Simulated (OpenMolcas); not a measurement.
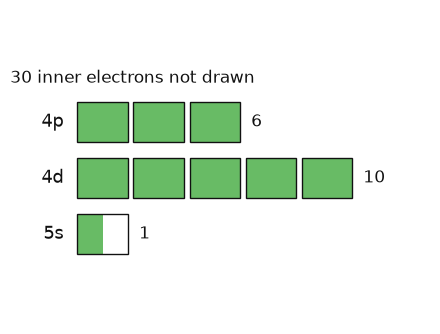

Fig. 1: The outer shells of the leading configuration of the lowest level: a box for each of the 2l + 1 orbitals, shaded by the share of the shell that is filled, with the electron count at the right.

# Multiconfigurational calculation for Sb⁴⁺

System: Sb⁴⁺.
Method: state-averaged SS-CASPT2, IPEA shift 0.25, sigma2 shift 0.3 hartree, closed shells 4d correlated, active space 1 electron in the shells 5s 5p, basis ANO-R3, X2C scalar Hamiltonian, spin-orbit coupling by RASSI with atomic mean-field integrals (OpenMolcas).

### Input
```
&GATEWAY
Coord
1

Sb 0.0 0.0 0.0
Basis=ANO-R3
Group=XYZ
NoMove
AngMom=0.0 0.0 0.0
AMFI
&SEWARD
&RASSCF
FileOrb=start.orb
Symmetry=1
Spin=2
nActEl=1 0 0
Inactive=14 9
Ras2=1 3
CIRoot=1 1 1
SDav=1
CIMx=300
Iter=120 100
PrWF=0.3
OrbListing=Nothing
MaxOrb=0
Atom
>>> COPY $Project.JobIph JOB001
&RASSCF
FileOrb=start.orb
Symmetry=2
Spin=2
nActEl=1 0 0
Inactive=14 9
Ras2=1 3
CIRoot=3 3 1
SDav=3
CIMx=300
Iter=120 100
PrWF=0.3
OrbListing=Nothing
MaxOrb=0
Atom
>>> COPY $Project.JobIph JOB002
&RASSI
NrOfJobIphs=2 1 3
1
1 2 3
IphNames
JOB001
JOB002
EJob
SpinOrbit
DIPRint=1.0
SOCoupling=1000.0
Subsets=2
MEES
Property=10
'ANGMOM' 1 'ANGMOM' 2 'ANGMOM' 3 'MLTPL  1' 1 'MLTPL  1' 2 'MLTPL  1' 3
'AMFI' 1 'AMFI' 2 'AMFI' 3 'MLTPL  2' 6
SOProperty=3
'ANGMOM' 1 'ANGMOM' 2 'ANGMOM' 3
>>> COPY JOB001 $Project.JobIph
&CASPT2
Multistate=1 1
Frozen=9 9
IPEA=0.25
Sig2=0.3
MaxIter=60
WThr=0.0 0.3 0.05
PrWF=0.5
NoMix
>>> COPY JOB002 $Project.JobIph
&CASPT2
Multistate=3 1 2 3
Frozen=9 9
IPEA=0.25
Sig2=0.3
MaxIter=60
WThr=0.0 0.3 0.05
PrWF=0.5
NoMix
```

The file start.orb holds starting orbitals from an earlier step. A driver script formed the levels outside the program, from RASSI's spin-orbit matrix and the CASPT2 energies (for multi-state variants, the effective Hamiltonian), averaged over the components of each term or state. The log and the time are those of the CASPT2 step.

Hardware: 1 CPU thread, shared host.

### Output (extracts)
```
--- CASPT2 ---
Orbital specifications:
      -----------------------

      Symmetry species                           1   2
                                                ag  au
      Frozen orbitals                            9   9
      Inactive orbitals                          5   0
      Active orbitals                            1   3
      Secondary orbitals                        36  41
      Deleted orbitals                           0   0
      Number of basis functions                 51  53
Type of calculation                        SS-CASPT2
      Fock operator                              state-specific
      IPEA shift                                 0.25
      Real shift                                 0.00
      Imaginary shift                            0.00
      Sigma^2 regularizer                        0.30
      The input orbitals will be transformed to quasi-canonical
Reference energy:       -6474.7152290100
      E2 (Non-variational):      -0.4378335952
      Shift correction:          -0.0000000009
      E2 (Variational):          -0.4378335961
      Total energy:           -6475.1530626061
      Residual norm:              0.0000004148
      Reference weight:           0.94725
      Contributions to the CASPT2 correlation energy
      Active & Virtual Only:         -0.0000000000
      One Inactive Excited:          -0.0581222358
      Two Inactive Excited:          -0.3797113593
::    CASPT2 Root  1     Total energy:  -6475.15306261
--- CASPT2 ---
Orbital specifications:
      -----------------------

      Symmetry species                           1   2
                                                ag  au
      Frozen orbitals                            9   9
      Inactive orbitals                          5   0
      Active orbitals                            1   3
      Secondary orbitals                        36  41
      Deleted orbitals                           0   0
      Number of basis functions                 51  53
Type of calculation                        MS-CASPT2
      Fock operator                              state-specific
      IPEA shift                                 0.25
      Real shift                                 0.00
      Imaginary shift                            0.00
      Sigma^2 regularizer                        0.30
      The input orbitals will be transformed to quasi-canonical
Reference energy:       -6474.3276195638
      E2 (Non-variational):      -0.4240063163
      Shift correction:           0.0000000006
      E2 (Variational):          -0.4240063158
      Total energy:           -6474.7516258796
      Residual norm:              0.0000000432
      Reference weight:           0.94900
      Contributions to the CASPT2 correlation energy
      Active & Virtual Only:         -0.0000000000
      One Inactive Excited:          -0.0443238554
      Two Inactive Excited:          -0.3796824610
Reference energy:       -6474.3276195638
      E2 (Non-variational):      -0.4240063163
      Shift correction:           0.0000000006
      E2 (Variational):          -0.4240063158
      Total energy:           -6474.7516258796
      Residual norm:              0.0000000432
      Reference weight:           0.94900
      Contributions to the CASPT2 correlation energy
      Active & Virtual Only:         -0.0000000000
      One Inactive Excited:          -0.0443238554
      Two Inactive Excited:          -0.3796824610
::    CASPT2 Root  1     Total energy:  -6474.75162588
::    CASPT2 Root  2     Total energy:  -6474.75162588
::    CASPT2 Root  3     Total energy:  -6474.75162588
::    MS-CASPT2 Root  1     Total energy:  -6474.75162588
::    MS-CASPT2 Root  2     Total energy:  -6474.75162588
::    MS-CASPT2 Root  3     Total energy:  -6474.75162588
```

### Spin-orbit levels, grouped by J and assigned

| Configuration | Level | E (eV) | LS purity (%) | Landé g |
| --- | --- | --- | --- | --- |
| 5s | ²S₁/₂ | 0 | 100 | 2.002 |
| 5p | ²P°₁/₂ | 10.32 | 100 | 0.666 |
| 5p | ²P°₃/₂ | 11.23 | 100 | 1.334 |

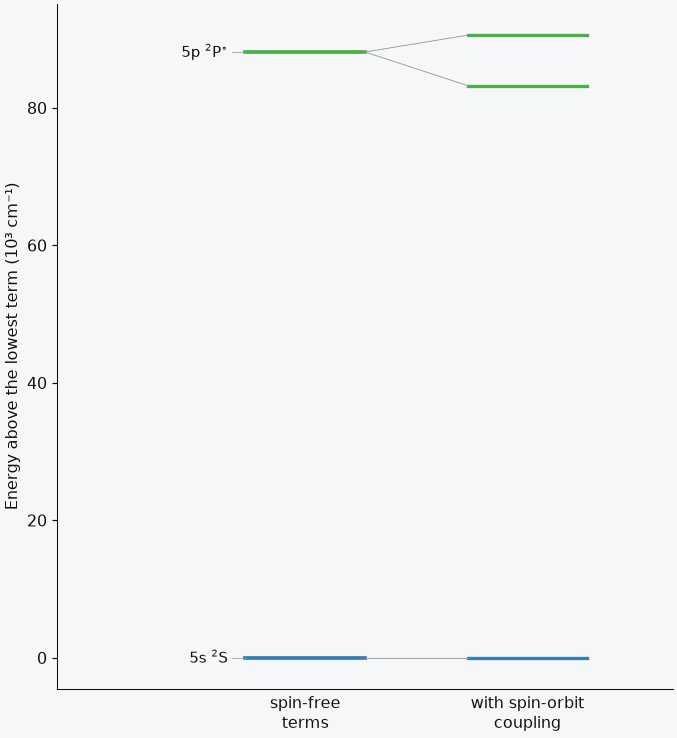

Fig. 2: Terms of Sb⁴⁺ without and with spin-orbit coupling; the J values are left off. 5s ²S (at 0) gives the one level J = 1/2; 5p ²P° (at 88,100 cm⁻¹) splits over 7,330 cm⁻¹ into J = 1/2, 3/2 from the bottom up (normal). The ground level lies 0 below the lowest term.

### Results in brief

- outcome: converged
- lowest level: 5s ²S₁/₂
- first excited level: 5p ²P°₁/₂, 83,217 cm⁻¹ (measured: 81,566)
- energy of the lowest spin-free term: −6475.15306 hartree
- energy of the lowest spin-orbit level: −6475.15306 hartree
- CASPT2 correlation energy: −0.4378 hartree
- largest spread among components of a term: 0.0 cm⁻¹
- lowest reference weight: 0.947
- wall time: 1.6 s

### Notes

The run is of multi-state type; this report uses its single-state energies.
